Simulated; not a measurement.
# The substitutional impurity Li_B in BP (F-43m) at charge 0, part 2 of 2

Aim: the structure, spin and electronic states of Li_B in BP (F-43m) with charge 0. The model is a cell of 54 host atoms with 1 B taken out and 1 Li put in.

Plane-wave PAW DFT, r2SCAN; relaxation and single points of a defect supercell.

So far: Starting point; Relaxing the atoms, r2SCAN.

## 2. Relaxing the atoms, r2SCAN (continued)

Level of this step: plane-wave PAW DFT, r2SCAN; relaxation of all atoms of a defect supercell; PAW set soft_1.

The steps of the relaxation:

```
step  energy less that of the first step (eV)  largest force component (eV/Å)
   1                                   0.0000                          2.8322
   2                                  -1.8813                          1.5785
   3                                  -2.4241                          0.1591
   4                                  -2.4305                          0.1109
   5                                  -2.4344                          0.0191
   6                                  -2.4344                          0.0191
```

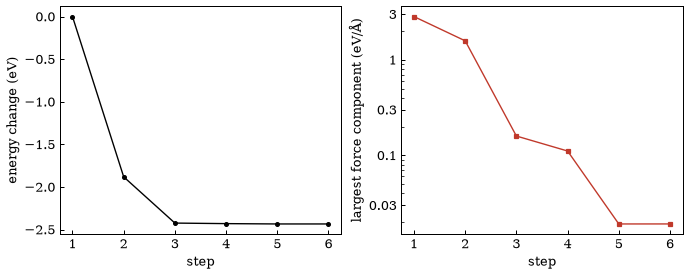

Energy and largest force along the relaxation.

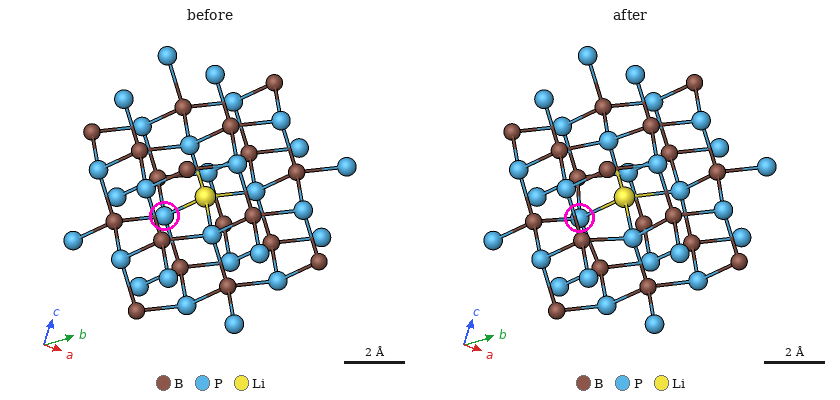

Before and after: the atoms that start within 5 Å of the centre. P22, which moves most, is ringed if it is among them.

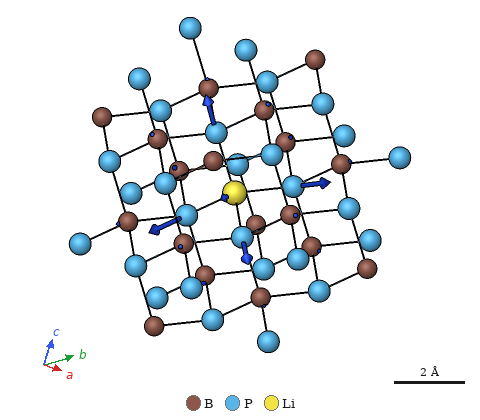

Displacements in the relaxation from the typed sites near the centre, exaggerated, the mean shift taken out; the longest in the cell stands for 0.23 Å.

The atoms that moved most (Å, from the sites as typed, ahead of the random displacement, the mean shift of all atoms taken out):

```
atom      dx      dy      dz  length
 P22  -0.131  -0.131  -0.131   0.228
 P40  -0.097   0.103   0.103   0.175
 P24   0.103   0.102  -0.096   0.174
 P28   0.102  -0.096   0.102   0.173
Li47  -0.030  -0.028  -0.029   0.050
 B45  -0.016  -0.016   0.003   0.023
 B41  -0.016   0.004  -0.016   0.023
 B29   0.003  -0.016  -0.016   0.023
```

The largest force component ends at 0.0191 eV/Å, within the tolerance of 0.02 eV/Å. The energy fell by 2.43 eV, counted from the randomly displaced start.

Neighbours of Li47 at the end:

```
atom  distance (Å)
 P22         2.142
 P40         2.156
 P28         2.156
 P24         2.156
 B41         3.189
 B45         3.190
 B29         3.190
  B5         3.224
  B9         3.224
 B37         3.225
 B51         3.225
 B25         3.226
 B35         3.227
 B11         3.266
 B43         3.267
 B53         3.268
```

## 3. Single point on the relaxed structure

This run also reports how far each state near the gap is spread, and the spin density at the nuclei.

q0_M2.point/input.yaml

```yaml
crystal:
  checkpoint: "../q0_M2.relax.run"
  host: checkpoint
basis:
  ecutwfc: 500
  xc_grid: 2
hamiltonian:
  xc: r2scan
  pseudopotentials: { kind: paw, paw: { folder: soft_1 } }
kpoints:
  mp_grid: { grid: [2, 2, 2], shift: [0.5, 0.5, 0.5] }
magnetization:
  spin_polarized: true
  initial_magnetization: 2
  spin_locking: { lock_magnetization: hard }
scf:
  occupations: { method: fixed }
  max_iter: 60
output:
  forces: true
  eigenvalues: true
  charged_corrections:
    epsilon: 9.31
    static_epsilon: 9.42
    defect_position: [0.666667, 0.333333, 0.666667]
  eigenstates: { localisation: true }
  populations: true
  efg: {}
  band_densities: [{ bands: [v1, v1] }, { bands: [c1, c1] }]
  write_density: true
  write_potential: true
  volumetric_format: npy
checkpoint:
  read: "../q0_M2.relax.run"
  write: "../q0_M2.point.run"
  compress: false
  write_wavefunctions: false
  write_every: 100000
```

Command:

```
$ dft run input.yaml --threads 4 --pin off --max-ram 7536MiB --backend cpu --events-out ev --progress --plain --runs-dir out
```

Numbers of over 12 decimals in the logs are rounded to 6 here.

What it wrote:

```text
[...]
crystal.checkpoint: the structure is that of <dir>, a `relax` run, at its step 6: its result, under r2scan at a charge of 0 e; 54 atoms read, 0 with a starting moment; crystal.structure_sha256 for this input is
[...]
Crystal: 54 atoms, lattice volume = 630.129 Å³
Basis set: ecut = 500 eV, 16049 PW (Γ), exchange–correlation on 144×144×144 points (8 copies of the dense FFT grid, shifted against one another)
Bands: 163, of which v1, the nominal top of the filled ones, is band 108 counted from 1 (107 counted from 0)
Symmetry: 1 space group operations
[...]
k-points: 4 of 8 (time reversal used)
[...]
Stability of the state it starts from, as read at its close in the collinear treatment: not read, because the mixer in use, unlike msr1, does not test its closes by its own steps (another_mixer); its run was given moments
Starting moments: Σ|m| = 2 μB on 54 of 54 sites; this step starts from the density that it was given
[...]
SCF iter   1: F=—  HF=-24795.198171 eV  |F-HF|=—  |Δ(HF+E_count)|=         —  Δρ=6.93e-7 (↑6.92e-7 ↓6.93e-7)  dr2=8.48e-9  dr2_τ=5.25e-11  dr2_m=1.12e-11  M=2.000 μB ∫|m|=2.076 μB  β_m=1.20  ethr=1.24e-11  ⟨swp⟩=3.4  Hψ=3078  notcnv=0
[...]
SCF iter   2: F=-24795.198171 eV  HF=-24795.198171 eV  |F-HF|=3.46e-9  |Δ(HF+E_count)|=   2.80e-9  Δρ=5.30e-7 (↑5.29e-7 ↓5.30e-7)  dr2=4.98e-9  dr2_τ=3.05e-11  dr2_m=1.50e-12  M=2.000 μB ∫|m|=2.076 μB  ethr=3.93e-12  ⟨swp⟩=8.0  Hψ=5694  notcnv=0
SCF 1 converged in 2 iterations: F = -24795.198171 eV  dr2 = 4.98e-9
[...]
this state was not tested for a lower state beside it, because the mixer in use, unlike msr1, does not test its closes by its own steps (another_mixer; see scf.mixing.algorithm and scf.lower_state_search)
SCF converged after 2 iterations
Magnetization: 2.0000 μB (109.0000 up, 107.0000 down)
Absolute magnetization: 2.0770 μB (∫|ρ↑−ρ↓|, with the PAW one-centre terms)
[...]
Per-site moments (μB) at R_I (Å): [(0.000464777, 0.809647), (0.027458, 0.803831), (0.000303595, 0.809438), [... 51 left out ...]
Free energy (F): -24795.198171 eV
[...]
Internal energy: -24795.198171 eV  (E = F + TS)
E sigma→0 (E₀):  -24795.198171 eV
Fermi energy:    9.361506 (↑ 9.361506, ↓ 9.263354) eV
[...]
--- Forces (eV/Å), atoms counted from 1 ---
  atom   1  B      0.00294724     0.00307949     0.00571334
  atom   2  P      0.00164450    -0.00985578     0.00245148
  [... 2 atoms left out ...]
  atom   5  B     -0.00103548    -0.00746057    -0.00087108
  [... 3 atoms left out ...]
  atom   9  B      0.00561613     0.00342803    -0.00720750
  [... 1 atom left out ...]
  atom  11  B      0.00661167    -0.00436685    -0.00280264
  [... 10 atoms left out ...]
  atom  22  P      0.00870611     0.00923148     0.01287397
  [... 1 atom left out ...]
  atom  24  P      0.00451793     0.00703774     0.01613652
  [... 3 atoms left out ...]
  atom  28  P      0.00715634     0.01563818     0.00970681
  [... 8 atoms left out ...]
  atom  37  B      0.00238630    -0.00520489     0.00598831
  [... 2 atoms left out ...]
  atom  40  P      0.01906795     0.00044373     0.00560927
  [... 6 atoms left out ...]
  atom  47  Li    -0.00474314    -0.00454537    -0.00503725
  [... 3 atoms left out ...]
  atom  51  B      0.00362837     0.00527875    -0.01424808
  [... 3 atoms left out ...]
  max |Σ_I F_I| component: 3.10e-3 eV/Å
--- PAW observables at the nuclei: V_zz in 10²¹ V/m², potentials from the cell's mean, atoms counted from 1 ---
  [... 8 lines on atoms farther from the defect left out ...]
  atom   5  B  V_zz =    -0.099291   η = 0.2623   by run symmetry: allowed
            electrostatic potential = -325.774879 V   contact ρ = 485.119539 e/Å³   contact ρ_s (e/Å³): all electrons +0.010967, valence +0.033063
  [... 6 lines on atoms farther from the defect left out ...]
  atom   9  B  V_zz =    -0.098061   η = 0.2604   by run symmetry: allowed
[...]
atom  11  B  V_zz =    -0.073829   η = 0.0989   by run symmetry: allowed
[...]
atom  22  P  V_zz =    -3.269738   η = 0.0017   by run symmetry: allowed
[...]
atom  24  P  V_zz =    -4.220291   η = 0.0031   by run symmetry: allowed
[...]
atom  28  P  V_zz =    -4.227971   η = 0.0034   by run symmetry: allowed
[...]
atom  37  B  V_zz =    -0.098743   η = 0.2545   by run symmetry: allowed
[...]
atom  40  P  V_zz =    -4.212073   η = 0.0034   by run symmetry: allowed
[...]
atom  47  Li V_zz =    -0.006524   η = 0.0400   by run symmetry: allowed
[...]
atom  51  B  V_zz =    -0.098615   η = 0.2581   by run symmetry: allowed
[...]
--- Band table (eV; the first three rows and the last of 8) ---
[...]
[... further k-points left out ...]
--- Löwdin populations: 54 sites ---
  site symbol       q [e]    m [muB]
     0      B      3.6346     0.0002
     1      P      4.2673     0.0507
  [... 2 atoms left out ...]
     4      B      3.6350     0.0273
  [... 3 atoms left out ...]
     8      B      3.6350     0.0273
  [... 1 atom left out ...]
    10      B      3.6377     0.0237
  [... 10 atoms left out ...]
    21      P      4.6551     0.3238
  [... 1 atom left out ...]
    23      P      4.6749     0.2901
  [... 3 atoms left out ...]
    27      P      4.6751     0.2897
  [... 8 atoms left out ...]
    36      B      3.6349     0.0273
  [... 2 atoms left out ...]
    39      P      4.6745     0.2905
  [... 6 atoms left out ...]
    46     Li      2.3602     0.0053
  [... 3 atoms left out ...]
    50      B      3.6352     0.0274
  [... 3 atoms left out ...]
  spilling = 0.008565 (of n_electrons = 216.000000)
--- Band densities, each state counted as filled ---
  window                                       electrons  max residual (eV)  cut levels
  bands: [v1, v1]                    1.000000 + 1.000000             1.5e-5           1
  bands: [c1, c1]                    1.000000 + 1.000000             1.7e-5           1
```

Elapsed: 63 s, on 4 threads of Arm Neoverse V1, shared host; peak memory 3 GiB.

States next to the filling edge at the first k-point, on the run's own zero (eigenstates.tsv). The participation number counts the atoms that a state is spread over, of 54; bands count from 0.

```
spin  band  energy (eV)  occupation  participation  largest share on  share
down   101        7.813        1.00           45.8               P30   0.03
down   102        7.813        1.00           45.8               P46   0.04
down   103        7.880        1.00           42.4               P48   0.04
down   104        8.509        1.00           42.5               P40   0.05
down   105        8.509        1.00           42.5               P28   0.05
down   106        9.263        1.00            9.5               P22   0.27
down   107        9.799        0.00           12.6               P28   0.22
down   108        9.800        0.00           12.6               P24   0.18
down   109       11.061        0.00           52.0               P18   0.03
down   110       11.061        0.00           52.0               P50   0.03
down   111       11.116        0.00           50.7               P14   0.03
  up   103        7.806        1.00           39.5               P22   0.05
  up   104        8.382        1.00           37.5               P40   0.07
  up   105        8.382        1.00           37.5               P28   0.07
  up   106        8.761        1.00           12.6               P22   0.22
  up   107        9.361        1.00           18.2               P28   0.16
  up   108        9.361        1.00           18.1               P24   0.16
  up   109       11.022        0.00           52.1               P18   0.03
  up   110       11.022        0.00           52.1               P50   0.03
  up   111       11.062        0.00           51.4               P14   0.03
  up   112       11.310        0.00           47.5               P42   0.03
  up   113       11.310        0.00           47.5               P30   0.03
```

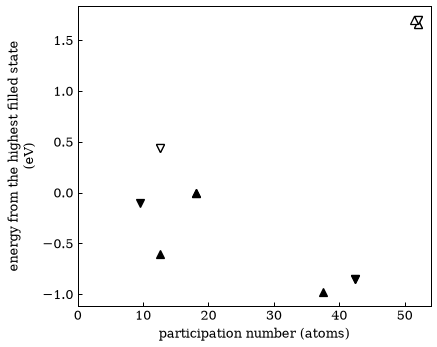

States next to the filling edge at the first k-point: energy against spread. Filled marks are occupied, open marks empty; triangles up and down are the spins.

Under r2SCAN at the first k-point of a 2×2×2 shifted mesh, the highest filled state is spin up, spread over 18 of 54 atoms, and the lowest empty one, 0.44 eV above it, is spin down, spread over 13 of 54 atoms.

Valence electrons by atom (Löwdin), nearest atoms first, with the excess over far atoms of the same element, which can also hold differences between inequivalent host sites (the log counts sites from 0):

```
atom  distance from the centre (Å)  electrons  excess
Li47                          0.05      2.360       -
 P40                          2.14      4.675   0.392
 P28                          2.14      4.675   0.393
 P24                          2.14      4.675   0.393
 P22                          2.19      4.655   0.373
  B9                          3.22      3.635   0.000
  B5                          3.22      3.635   0.000
 B51                          3.22      3.635   0.000
```

The largest moments in the atoms' spheres: P22 0.10, Li47 0.10, P40 0.09, P24 0.09, P28 0.09, P4 0.03 μB.

Isotropic hyperfine couplings from the contact spin densities (Fermi contact term with core polarisation, no dipolar part), the largest:

```
atom  isotope  distance from the centre (Å)  contact spin density (e/Å³)  A (MHz)
 P24      31P                          2.14                        0.653     87.7
 P28      31P                          2.14                        0.653     87.6
 P40      31P                          2.14                        0.652     87.5
 P22      31P                          2.19                        0.615     82.5
  P4      31P                          4.94                        0.183     24.6
 P34      31P                          4.94                        0.183     24.6
 P20      31P                          4.94                        0.183     24.6
  P2      31P                          4.94                        0.133     17.8
 P16      31P                          4.94                        0.132     17.8
 P32      31P                          4.94                        0.132     17.8
```

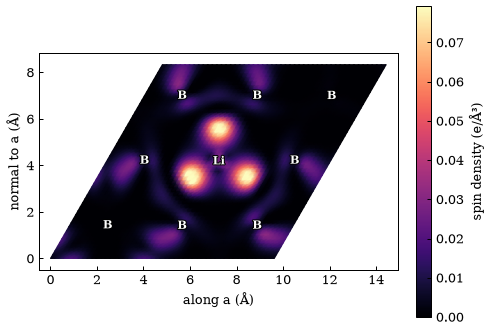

Spin density in the ac plane at fractional y = 0.333, through the centre, with atoms of B and Li within 0.45 Å of it.

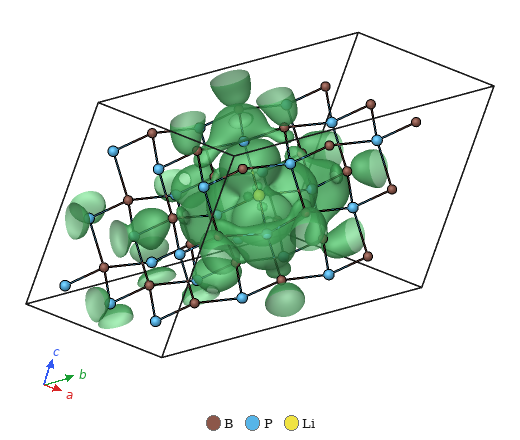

Surface of spin density = 0.0093 e/Å³, which holds about 70 % of the integral of its size.

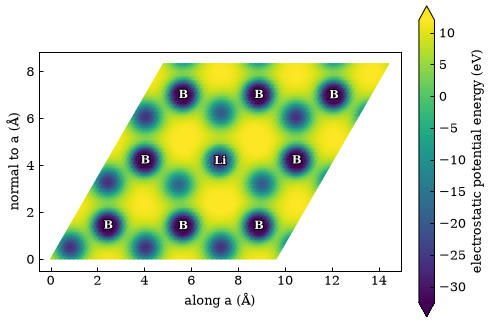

Electrostatic potential energy in the ac plane at fractional y = 0.333, through the centre, with atoms of B and Li within 0.45 Å of it. With pseudopotentials it is smooth inside the atoms' cores, unlike the true potential.

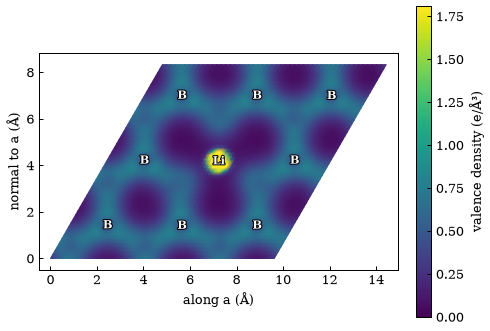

Valence density in the ac plane at fractional y = 0.333, through the centre, with atoms of B and Li within 0.45 Å of it. It is the smooth field of the valence electrons, not physical close to the nuclei.

From the caveats of place-levels on the r2SCAN run of this state at a 2×2×2 shifted mesh, each cut to its opening words:

- charge 0 (2 μB): flagged: stability check not made

## 4. Summary of results

```
charge                                                                 : 0
total moment                                                           : 2.00 μB, locked in the input
energy gained in the first finished relaxation of this state as set up : 2.43 eV, from the randomly displaced start
largest displacement from the ideal sites                              : 0.23 Å
neighbours of Li47                                                     : P 2.14, P 2.16, P 2.16, P 2.16, B 3.19, B 3.19, B 3.19, B 3.22, B 3.22, B 3.22, B 3.23, B 3.23, B 3.23 Å
move of Li47 off its site                                              : 0.05 Å
highest filled state at the first k-point                              : spin up, spread over 18 of 54 atoms
lowest empty state at the first k-point                                : 0.44 eV above it, spin down, spread over 13 of 54 atoms
largest contact hyperfine coupling                                     : 88 MHz (31P, P24)
```

At charge 0 the cell relaxes by 2.43 eV from its start (a figure that depends in part on that start) in its first finished relaxation; after the last one (r2SCAN) atoms stand up to 0.23 Å from the ideal sites; at the first k-point the highest filled state is spread over 18 of 54 atoms and the lowest empty one lies 0.44 eV above it. place-levels (r2SCAN) holds charge 0 at 2 μB (lowest) and 0 μB (0.12 eV over the lowest), and puts (+1/0) at -0.01 eV and (0/−1) at 0.57 eV above the valence top, with a gap of 1.41 eV. The energy fell by 2.434 eV from the randomly displaced start; against the sites as typed, P22 ends farthest off, by 0.23 Å, once the mean shift is taken out. Keep in mind: r2SCAN makes the gap too small and tends to spread out bound carriers.

[Logs are printed without paths, hosts, clocks, repeated set-up lines and the standing remarks that a program may print on its own settings, such as how far it seeks lower states.]

[Hosts, paths, dates, database ids (printed as entryN), source tags and the programs' standing remarks are cut or masked in the printed files.]

[A defect's name tells the site on which it was built; relaxed atoms can leave that site.]

[For some hosts the program warned that the k-mesh of the response run may be too coarse for force constants and the static dielectric constant; such warnings are not shown here.]
